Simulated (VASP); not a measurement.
# A VASP study of LaBi (LDA): structure first, properties next, part 2 of 2

Aim: relax LaBi with LDA, compute its properties on that cell and hold them against experiment. The start is a cell from a database of measured crystal structures.

VASP 6.6.1, plane waves and PAW; the level of theory is named at each step.

Still holding for the runs below: The k-mesh is coarse for a metal.

So far. Step 12 (Volume scan with LDA, volume scale 1): The run ends at a pressure of -0.03 GPa.

The database entry behind the starting cell differs from later determinations by our own check (about 0.2 % short), so it need not match the best structure at ambient conditions.

## 13. Volume scan with LDA, volume scale 1.02

File INCAR:

```
SYSTEM = LaBi
PREC = Accurate
ENCUT = 400
EDIFF = 1E-06
NELM = 100
ISMEAR = 1
SIGMA = 0.2
LREAL = .FALSE.
ALGO = Normal
GGA = CA
NBANDS = 19
LASPH = .TRUE.
LORBIT = 11
LWAVE = .FALSE.
LCHARG = .FALSE.
KPAR = 2
ISIF = 2
```

File POSCAR:

```
LaBi
1.0
    0.0000000000      3.2742382604      3.2742382604
    3.2742382604      0.0000000000      3.2742382604
    3.2742382604      3.2742382604      0.0000000000
La Bi
1 1
Direct
    0.0000000000      0.0000000000      0.0000000000
    0.5000000000      0.5000000000      0.5000000000
```

File KPOINTS:

```
Automatic mesh
0
Gamma
5 5 5
0 0 0
```

Potentials, in the order of the species: La and Bi_d (LDA family, release 64).

On the command line:

```sh
mpirun -np 2 vasp_std
```

The job ended after 3.2 s (2 MPI ranks of AMD EPYC 9R45, shared host; peak memory 0.25 GiB; 5.2 s of CPU time).

The pressure falls from -0.03 to -1.08 GPa.

The run ends at a pressure of -1.08 GPa.

## 14. Volume scan with LDA, volume scale 1.04

INCAR is that of step 13.

File POSCAR:

```
LaBi
1.0
    0.0000000000      3.2955001436      3.2955001436
    3.2955001436      0.0000000000      3.2955001436
    3.2955001436      3.2955001436      0.0000000000
La Bi
1 1
Direct
    0.0000000000      0.0000000000      0.0000000000
    0.5000000000      0.5000000000      0.5000000000
```

KPOINTS is that of step 13.

On the command line:

```sh
mpirun -np 2 vasp_std
```

The job ended after 3.2 s (2 MPI ranks; peak memory 0.26 GiB; 5.2 s of CPU time).

The pressure falls from -1.08 to -2.03 GPa.

The run ends at a pressure of -2.03 GPa.

## 15. Volume scan with LDA, volume scale 1.06

A prediction first. A parabola through the 6 pressures of evenly scaled cells so far, P = -0.03 -55.5 t +118 t² GPa with t = ln(V/V₁) and V₁ the volume at scale 1, gives -2.87 GPa at t = +0.0583.

INCAR is that of step 14.

File POSCAR:

```
LaBi
1.0
    0.0000000000      3.3164911563      3.3164911563
    3.3164911563      0.0000000000      3.3164911563
    3.3164911563      3.3164911563      0.0000000000
La Bi
1 1
Direct
    0.0000000000      0.0000000000      0.0000000000
    0.5000000000      0.5000000000      0.5000000000
```

KPOINTS is that of step 14.

On the command line:

```sh
mpirun -np 2 vasp_std
```

Elapsed: 3.4 s, on 2 MPI ranks; peak memory 0.26 GiB.

The pressure falls from -2.03 to -2.90 GPa. The parabola predicted -2.87 GPa, +0.03 GPa off.

## 16. Comparing the runs

Times are for 2 MPI ranks of AMD EPYC 9R45, shared host. The runs compared:

```tsv
no.	volume scale	energy above the lowest point (meV/atom)	pressure (GPa)	time	memory (GiB)
1	0.94	24.46	3.856	3 s	0.25
2	0.96	10.71	2.426	3 s	0.25
3	0.98	2.71	1.127	3 s	0.25
4	1	0	-0.02648	3.2 s	0.25
5	1.02	2	-1.081	3.2 s	0.25
6	1.04	8.25	-2.033	3.2 s	0.26
7	1.06	18.37	-2.899	3.4 s	0.26
```

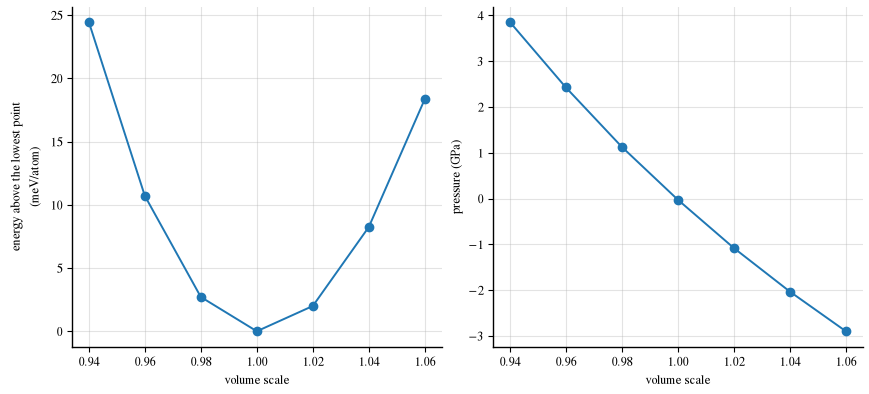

The series as plots.

## 17. Fit for LDA

This step: Birch-Murnaghan fit, LDA; plane waves and PAW (VASP 6.6.1).

No new run; the numbers come from the runs before.

This step gave:

```
pressure derivative of the bulk modulus : 4.104
r.m.s. error of the fit                 : 1.11e-5 eV/atom
minimum inside the sampled range        : yes
bulk modulus                            : 54.68 GPa
equilibrium volume of the fit           : 34.46 Å³/atom
```

Table of energy above the fitted minimum by volume:

```tsv
volume (Å³/atom)	energy above the fitted minimum (eV/atom)
32.35	0.0245
33.04	0.0107
33.73	0.00272
34.41	1.1e-5
35.10	0.00201
35.79	0.00826
36.48	0.0184
```

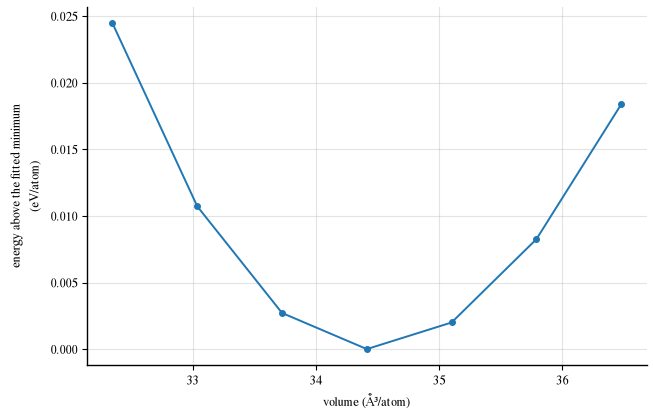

Energy above the fitted minimum against volume.

The fitted volume lies +0.12 % from the relaxed one. At a finite cutoff and mesh the minimum of the energy and the zero of the stress don't quite coincide, and the relaxation stops at a threshold.

## 18. Summary of results

| Property | Result |
| --- | --- |
| relaxed volume | 34.41 Å³/atom |
| relaxed conventional cell a, b, c | 6.505, 6.505, 6.505 Å |
| space group after relaxing, within 0.02 Å | Fm-3m (No. 225) |
| band gap | none, a metal |
| DOS at the Fermi level | 0.158 states/eV/cell |
| band gap (LDA + SOC) | none, a metal |
| highest zone-centre mode | 114 cm⁻¹ |
| bulk modulus from the fit | 54.7 GPa |
| volume from the fit | 34.5 Å³/atom |

What this shows: With LDA, LaBi relaxes to 34.41 Å³/atom in space group Fm-3m (held by the symmetry of the run), comes out as a metal and has a bulk modulus of 54.7 GPa. Against the listed cell the volume lies -2.7 %. Bands along the symmetry lines (LDA): Of the bands kept, 4 cross the Fermi level on this path. Bands along the symmetry lines (LDA + SOC): Of the bands kept, 6 cross the Fermi level on this path (spinor bands, one electron each). Zone-centre phonons (LDA): The highest mode in this list at Γ, 113.6 cm⁻¹, has its largest share on La (61 % of the kinetic energy). The k-sampling is coarse for a metal, so the Fermi level, pressures and the shape of the cell carry errors. Modes at Γ alone can't show that the crystal is stable at other wave vectors. No search among competing phases was made, and a listed structure need not be the one stable at ambient conditions. All values are for a static lattice at zero temperature.

Calculation against experiment:

| quantity | measured | Birch-Murnaghan fit, LDA |
| --- | --- | --- |
| bulk modulus (GPa) | 52 | 55 (+5.2 %) |

Measured values from arxiv:1607.03560 (2016).

Verdict: The bulk modulus is off by +5.2 %: fair agreement. The grades are ours: good and fair within 5 and 12 % for the bulk modulus. Zero-point motion and thermal expansion are not in the computed bulk modulus.

[Lines on the potential files, build, host, timing and source positions are cut from VASP's logs without a mark.]

[Logs are printed without paths, hosts, clocks, repeated set-up lines and the standing remarks that a program may print on its own settings, such as how far it seeks lower states.]

[Hosts, paths, dates, database ids (printed as entryN), source tags and the programs' standing remarks are cut or masked in the printed files.]

[A measured line is paired with the nearest computed mode of its activity, which favours agreement.]

[In band tables of VASP the shares of atoms and orbitals are scaled to a sum of 1 inside the atoms' spheres.]
